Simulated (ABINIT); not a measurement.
# How the form of the self-energy moves the gap of SiC (P6_3mc)

How much does the gap of SiC (P6_3mc) depend on the approximation to the self-energy?

Method: PBE and many-body steps on it, plane waves, in ABINIT 10.8.3.

**Experimental background.**

- Gap 3.33 eV: band gap at cryogenic temperature; bulk crystal (literature value) (quoted in “Silicon carbide diodes for neutron detection”, 2020, arxiv:2009.14696).

Most raw output is cut from this account.

## (1) Set-up

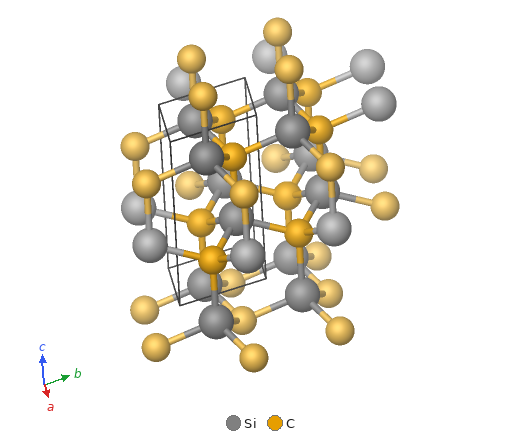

Start, viewed slightly off an axis; silicon grey, carbon orange. 2×2×1 cells are drawn. Some periodic images of atoms are drawn too.

The cell and positions are those that the Materials Project relaxed with its own functionals (PBE, PBE+U or r2SCAN), kept fixed.

## (2) Empty states on the mesh, 6×6×4 mesh, 188 bands

This step: ABINIT 10.8.3; DFT, PBE, plane waves, norm-conserving pseudopotentials.

The sums over transitions need many empty states on a uniform mesh; this step solves for them.

Contents of run.abi:

```
acell 3*1.0 Angstrom
rprim 
  3.073513928196 0.000000000001 0.000000000000
  -1.536756964099 2.661741140703 0.000000000000
  0.000000000000 0.000000000000 5.045247710000
ntypat 2
znucl 14 6
natom 4
typat 1 1 2 2
xred 
  0.333333333333 0.666666666667 0.499602400000
  0.666666666667 0.333333333333 0.999602400000
  0.333333333333 0.666666666667 0.875397600000
  0.666666666667 0.333333333333 0.375397600000
pp_dirpath "pseudos"
pseudos "Si.upf, C.upf"
ecut 37
ngkpt 6 6 4
nshiftk 1
shiftk 0 0 0
kptopt 1
chksymbreak 0
irdden 1
istwfk *1
nband 188
prtvol 0
optdriver 6
gwr_task "HDIAGO"
paral_kgb 0
occopt 1
indata_prefix "in"
outdata_prefix "out"
tmpdata_prefix "tmp"
```

Launch:

```console
$ OMP_NUM_THREADS=1 mpirun -n 4 abinit run.abi > log
```

It took 1.9 min on 4 MPI ranks of Arm Neoverse V1, shared host; peak memory 2.2 GiB.

Numbers from this step:

* gap: 2.275 eV
* k of the valence top: 0, 0, 0
* k of the conduction bottom: 0.3333, 0.3333, 0
* least direct gap: 3.985 eV
* k points computed: 21
* lowest point of the top converged band, above the valence top: 131.3251 eV

On this mesh the gap is 2.275 eV.

The density comes from a self-consistent run that is not shown.

## (3) Screening, 6×6×4 mesh, 180 bands, screening to 228.6 eV

The RPA dielectric matrix is built and inverted for each q.

This step: RPA screening on PBE, plane waves, norm-conserving pseudopotentials.

run.abi, as its differences from that of step 2:

```diff
@@ -22,10 +22,11 @@
 chksymbreak 0
-irdden 1
 istwfk *1
-nband 188
-prtvol 0
-optdriver 6
-gwr_task "HDIAGO"
-paral_kgb 0
 occopt 1
+irdwfk 1
+optdriver 3
+nband 180
+ecuteps 8.4
+inclvkb 2
+awtr 1
+symchi 1
 indata_prefix "in"
```

Run time: 5 min. Hardware: 4 MPI ranks; peak memory 2.1 GiB; 20 min of CPU time.

Numbers from this step:

```yaml
eps_infinity_with_local_fields_on_this_mesh_along_the_program_s_q_direction: 6.855
the_same_without_local_fields: 7.508
plasma_frequency: 23.12 eV
plane_waves_in_the_screening_matrix: 313
```

Local fields lower ε∞ by 9 %.

## (4) G0W0, Godby-Needs plasmon pole

The self-energy is evaluated for the states that the input lists, and the levels follow from it, in one-shot runs by the linearised quasiparticle equation.

This step: G0W0 on PBE, plane waves, norm-conserving pseudopotentials.

run.abi, as its differences from that of step 3:

```diff
@@ -25,8 +25,19 @@
 irdwfk 1
-optdriver 3
+optdriver 4
 nband 180
+gwcalctyp 0
+ecutsigx 37
+symsigma 1
+nkptgw 3
+kptgw 
+  0.0000000000 0.0000000000 0.0000000000
+  0.3333333333 0.3333333333 0.0000000000
+  0.5000000000 0.0000000000 0.0000000000
+bdgw 
+  7 10
+  6 10
+  7 10
 ecuteps 8.4
-inclvkb 2
-awtr 1
-symchi 1
+irdscr 1
+ppmodel 1
 indata_prefix "in"
```

It took 85 s on 4 MPI ranks; peak memory 2.3 GiB.

This step gave:

```yaml
g0w0_gap_on_the_points_computed: 2.981 eV
starting_gap_on_the_mesh: 2.275 eV
k_of_the_valence_top: 0, 0, 0
k_of_the_conduction_bottom: 0.3333, 0.3333, 0
z_at_the_valence_top: 0.792
z_at_the_conduction_bottom: 0.824
least_direct_g0w0_gap_on_the_computed_points: 4.902 eV
```

The gap on the mesh goes from 2.28 eV to 2.98 eV, a correction of +0.71 eV.

## (5) G0W0, Hybertsen-Louie plasmon pole

run.abi, as its differences from that of step 4:

```diff
@@ -41,3 +41,3 @@
 irdscr 1
-ppmodel 1
+ppmodel 2
 indata_prefix "in"
```

Wall time 82 s (4 MPI ranks); peak memory 2.2 GiB.

This step gave:

```yaml
g0w0_gap_on_the_points_computed: 3.114 eV
starting_gap_on_the_mesh: 2.275 eV
k_of_the_valence_top: 0, 0, 0
k_of_the_conduction_bottom: 0.3333, 0.3333, 0
z_at_the_valence_top: 0.816
z_at_the_conduction_bottom: 0.842
least_direct_g0w0_gap_on_the_computed_points: 5.032 eV
```

Against G0W0 in ABINIT (6×6×4 mesh, 180 bands, screening to 228.6 eV, Godby-Needs plasmon pole), the gap moves by +0.133 eV.

## (6) G0W0, von der Linden-Horsch plasmon pole

run.abi, as its differences from that of step 5:

```diff
@@ -41,3 +41,3 @@
 irdscr 1
-ppmodel 2
+ppmodel 3
 indata_prefix "in"
```

Wall time 28 s (4 MPI ranks); peak memory 2.1 GiB.

This step gave:

- G0W0 gap on the points computed: 2.942 eV
- starting gap on the mesh: 2.275 eV
- k of the valence top: 0, 0, 0
- k of the conduction bottom: 0.3333, 0.3333, 0
- least direct G0W0 gap on the computed points: 4.894 eV

Against G0W0 in ABINIT (6×6×4 mesh, 180 bands, screening to 228.6 eV, Godby-Needs plasmon pole), the gap moves by −0.039 eV.

## (7) G0W0, Engel-Farid plasmon pole

run.abi, as its differences from that of step 6:

```diff
@@ -41,3 +41,3 @@
 irdscr 1
-ppmodel 3
+ppmodel 4
 indata_prefix "in"
```

Run time: 28 s. Hardware: 4 MPI ranks; peak memory 2.1 GiB.

Numbers from this step:

```yaml
g0w0_gap_on_the_points_computed: 3.117 eV
starting_gap_on_the_mesh: 2.275 eV
k_of_the_valence_top: 0, 0, 0
k_of_the_conduction_bottom: 0.3333, 0.3333, 0
least_direct_g0w0_gap_on_the_computed_points: 5.023 eV
```

Against G0W0 in ABINIT (6×6×4 mesh, 180 bands, screening to 228.6 eV, Godby-Needs plasmon pole), the gap moves by +0.136 eV.

## (8) One-shot Hartree-Fock

This step: one-shot Hartree-Fock on PBE, plane waves, norm-conserving pseudopotentials.

run.abi, as its differences from that of step 7:

```diff
@@ -26,4 +26,4 @@
 optdriver 4
-nband 180
-gwcalctyp 0
+nband 12
+gwcalctyp 5
 ecutsigx 37
@@ -39,5 +39,4 @@
   7 10
-ecuteps 8.4
-irdscr 1
-ppmodel 4
+ixc_sigma 40
+fftgw 31
 indata_prefix "in"
```

Wall time 2.8 s (4 MPI ranks); peak memory 0.14 GiB; 11 s of CPU time.

This step gave:

```yaml
quasiparticle_gap_on_the_points_computed: 9.127 eV
starting_gap_on_the_mesh: 2.275 eV
k_of_the_valence_top: 0, 0, 0
k_of_the_conduction_bottom: 0.3333, 0.3333, 0
least_direct_quasiparticle_gap_on_the_computed_points: 11.60 eV
```

Against G0W0 in ABINIT (6×6×4 mesh, 180 bands, screening to 228.6 eV, Godby-Needs plasmon pole), the gap moves by +6.146 eV.

## (9) Screening, 6×6×4 mesh, 180 bands, screening to 228.6 eV

This step: RPA screening on PBE, plane waves, norm-conserving pseudopotentials.

run.abi, as its differences from that of step 8:

```diff
@@ -25,18 +25,14 @@
 irdwfk 1
-optdriver 4
-nband 12
-gwcalctyp 5
-ecutsigx 37
-symsigma 1
-nkptgw 3
-kptgw 
-  0.0000000000 0.0000000000 0.0000000000
-  0.3333333333 0.3333333333 0.0000000000
-  0.5000000000 0.0000000000 0.0000000000
-bdgw 
-  7 10
-  6 10
-  7 10
-ixc_sigma 40
-fftgw 31
+optdriver 3
+nband 180
+ecuteps 8.4
+inclvkb 2
+awtr 1
+symchi 1
+gwcalctyp 2
+nfreqre 16
+freqremax 40 eV
+nfreqim 8
+spmeth 1
+nomegasf 120
 indata_prefix "in"
```

Wall time 10 min (4 MPI ranks); peak memory 2.5 GiB; 41 min of CPU time.

Numbers from this step:

- ε∞ with local fields, on this mesh, along the program's q direction: 6.921
- the same without local fields: 7.585
- plasma frequency: 23.12 eV
- plane waves in the screening matrix: 313

## (10) G0W0, contour deformation

This step: G0W0 on PBE, plane waves, norm-conserving pseudopotentials.

run.abi, as its differences from that of step 9:

```diff
@@ -25,14 +25,18 @@
 irdwfk 1
-optdriver 3
+optdriver 4
 nband 180
+gwcalctyp 2
+ecutsigx 37
+symsigma 1
+nkptgw 3
+kptgw 
+  0.0000000000 0.0000000000 0.0000000000
+  0.3333333333 0.3333333333 0.0000000000
+  0.5000000000 0.0000000000 0.0000000000
+bdgw 
+  7 10
+  6 10
+  7 10
 ecuteps 8.4
-inclvkb 2
-awtr 1
-symchi 1
-gwcalctyp 2
-nfreqre 16
-freqremax 40 eV
-nfreqim 8
-spmeth 1
-nomegasf 120
+irdscr 1
 indata_prefix "in"
```

It took 46 s on 4 MPI ranks; peak memory 3.3 GiB.

Numbers from this step:

```
G0W0 gap on the points computed              : 3.045 eV
starting gap on the mesh                     : 2.275 eV
k of the valence top                         : 0, 0, 0
k of the conduction bottom                   : 0.3333, 0.3333, 0
least direct G0W0 gap on the computed points : 4.949 eV
```

Against G0W0 in ABINIT (6×6×4 mesh, 180 bands, screening to 228.6 eV, Godby-Needs plasmon pole), the gap moves by +0.064 eV.

## (11) Screening, 6×6×4 mesh, 180 bands, screening to 228.6 eV

This step: RPA screening on PBE, plane waves, norm-conserving pseudopotentials.

run.abi, as its differences from that of step 10:

```diff
@@ -25,18 +25,11 @@
 irdwfk 1
-optdriver 4
+optdriver 3
 nband 180
-gwcalctyp 2
-ecutsigx 37
-symsigma 1
-nkptgw 3
-kptgw 
-  0.0000000000 0.0000000000 0.0000000000
-  0.3333333333 0.3333333333 0.0000000000
-  0.5000000000 0.0000000000 0.0000000000
-bdgw 
-  7 10
-  6 10
-  7 10
 ecuteps 8.4
-irdscr 1
+inclvkb 2
+awtr 1
+symchi 1
+gwcalctyp 1
+nfreqre 0
+nfreqim 16
 indata_prefix "in"
```

Elapsed: 21 min, on 4 MPI ranks; peak memory 2.2 GiB.

This step gave:

```
ε∞ with local fields, on this mesh, along the program's q direction : 6.855
the same without local fields                                       : 7.508
plasma frequency                                                    : 23.12 eV
plane waves in the screening matrix                                 : 313
```

## (12) G0W0, analytic continuation

This step: G0W0 on PBE, plane waves, norm-conserving pseudopotentials.

run.abi, as its differences from that of step 11:

```diff
@@ -25,11 +25,20 @@
 irdwfk 1
-optdriver 3
+optdriver 4
 nband 180
+gwcalctyp 1
+ecutsigx 37
+symsigma 1
+nkptgw 3
+kptgw 
+  0.0000000000 0.0000000000 0.0000000000
+  0.3333333333 0.3333333333 0.0000000000
+  0.5000000000 0.0000000000 0.0000000000
+bdgw 
+  7 10
+  6 10
+  7 10
 ecuteps 8.4
-inclvkb 2
-awtr 1
-symchi 1
-gwcalctyp 1
-nfreqre 0
-nfreqim 16
+irdscr 1
+nomegasi 12
+omegasimax 25 eV
 indata_prefix "in"
```

Wall time 70 s (4 MPI ranks); peak memory 2.9 GiB; 4.7 min of CPU time.

This step gave:

| Item | Value |
| --- | --- |
| G0W0 gap on the points computed | 3.058 eV |
| starting gap on the mesh | 2.275 eV |
| k of the valence top | 0, 0, 0 |
| k of the conduction bottom | 0.3333, 0.3333, 0 |
| least direct G0W0 gap on the computed points | 4.992 eV |

Against G0W0 in ABINIT (6×6×4 mesh, 180 bands, screening to 228.6 eV, Godby-Needs plasmon pole), the gap moves by +0.077 eV.

## (13) Side by side

Times are wall times on 4 MPI ranks of Arm Neoverse V1, shared host, good to a factor of about two. A run's time includes the screening step that it read.

| run | mesh | bands | screening cutoff (eV) | DFT gap (eV) | gap on the mesh (eV) | direct (eV) | ε∞ used | time |
| --- | --- | --- | --- | --- | --- | --- | --- | --- |
| G0W0, Godby-Needs plasmon pole | 6×6×4 | 180 | 228.6 | 2.275 | 2.981 | 4.902 | 6.85 | 6.4 min |
| G0W0, Hybertsen-Louie plasmon pole | 6×6×4 | 180 | 228.6 | 2.275 | 3.114 | 5.032 | 6.85 | 6.4 min |
| G0W0, von der Linden-Horsch plasmon pole | 6×6×4 | 180 | 228.6 | 2.275 | 2.942 | 4.894 | 6.85 | 5.5 min |
| G0W0, Engel-Farid plasmon pole | 6×6×4 | 180 | 228.6 | 2.275 | 3.117 | 5.023 | 6.85 | 5.5 min |
| one-shot Hartree-Fock | 6×6×4 | - | - | 2.275 | 9.127 | 11.596 | - | 2.8 s |
| G0W0, contour deformation | 6×6×4 | 180 | 228.6 | 2.275 | 3.045 | 4.949 | 6.92 | 11 min |
| G0W0, analytic continuation | 6×6×4 | 180 | 228.6 | 2.275 | 3.058 | 4.992 | 6.85 | 22 min |

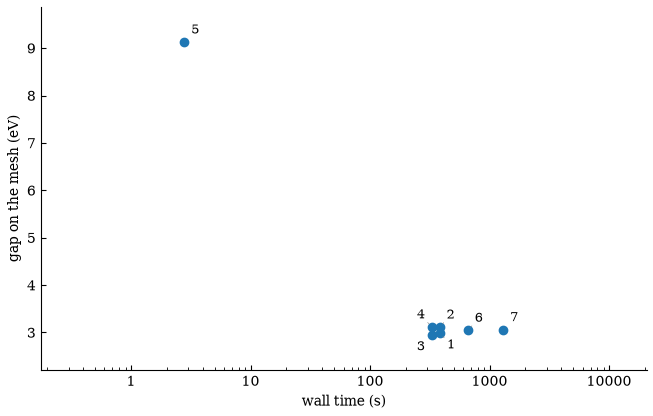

Result against wall time. Points are numbered: 1 G0W0, Godby-Needs plasmon ; 2 G0W0, Hybertsen-Louie plas; 3 G0W0, von der Linden-Horsc; 4 G0W0, Engel-Farid plasmon ; 5 one-shot Hartree-Fock; 6 G0W0, contour deformation; 7 G0W0, analytic continuatio.

## (14) Outcome

| Item | Value |
| --- | --- |
| G0W0, Godby-Needs plasmon pole | 2.981 eV |
| G0W0, Hybertsen-Louie plasmon pole | 3.114 eV |
| G0W0, von der Linden-Horsch plasmon pole | 2.942 eV |
| G0W0, Engel-Farid plasmon pole | 3.117 eV |
| one-shot Hartree-Fock | 9.127 eV |
| G0W0, contour deformation | 3.045 eV |
| G0W0, analytic continuation | 3.058 eV |
| known limits | not at the basis limit |

G0W0, Hybertsen-Louie plasmon pole: +0.133 eV against G0W0, Godby-Needs plasmon pole. G0W0, von der Linden-Horsch plasmon pole: −0.039 eV against G0W0, Godby-Needs plasmon pole. G0W0, Engel-Farid plasmon pole: +0.136 eV against G0W0, Godby-Needs plasmon pole. One-shot Hartree-Fock: +6.146 eV against G0W0, Godby-Needs plasmon pole. G0W0, contour deformation: +0.064 eV against G0W0, Godby-Needs plasmon pole. G0W0, analytic continuation: +0.077 eV against G0W0, Godby-Needs plasmon pole. Bare exchange alone opens the gap to 9.13 eV; against G0W0, correlation takes back 6.15 eV. Against experiment, by G0W0, Godby-Needs plasmon pole: the gap of 2.98 eV lies −0.35 eV from the measured 3.33 eV (kind not stated, quoted 2020). These are gaps on the mesh, at modest bands and cutoff. The calculation has static nuclei and no excitons; a measured gap holds zero-point and thermal motion, which mostly lowers it. Bands and cutoff are finite, so the gap is not at the basis limit. The miss can reach some tenths of an eV and take either sign; the mesh is an error of its own. In the G0W0 runs levels were corrected at 3 k points alone, so a gap called «on the mesh» is the least over those, and an edge elsewhere would be missed.

[Paths, hosts, dates, memory and timing lines, banners, echoed tables and standing remarks are left out of the program output.]

[Logs are printed without paths, hosts, clocks, repeated set-up lines and the standing remarks that a program may print on its own settings, such as how far it seeks lower states.]

[Runs of the session that timed out or met a known fault of the program may be left out.]

[Hosts, paths, dates, database ids (printed as entryN), source tags and the programs' standing remarks are cut or masked in the printed files.]

[G0W0 gaps are taken among the corrected bands and points alone; a level outside them can change the order at an edge.]

[Where the unnamed code stands beside ABINIT at settings called matched, ABINIT's density can come from a denser mesh and the files from another edition; pairs whose starting gaps differed by over 0.03 eV were left out, so agreement reads better than it is.]
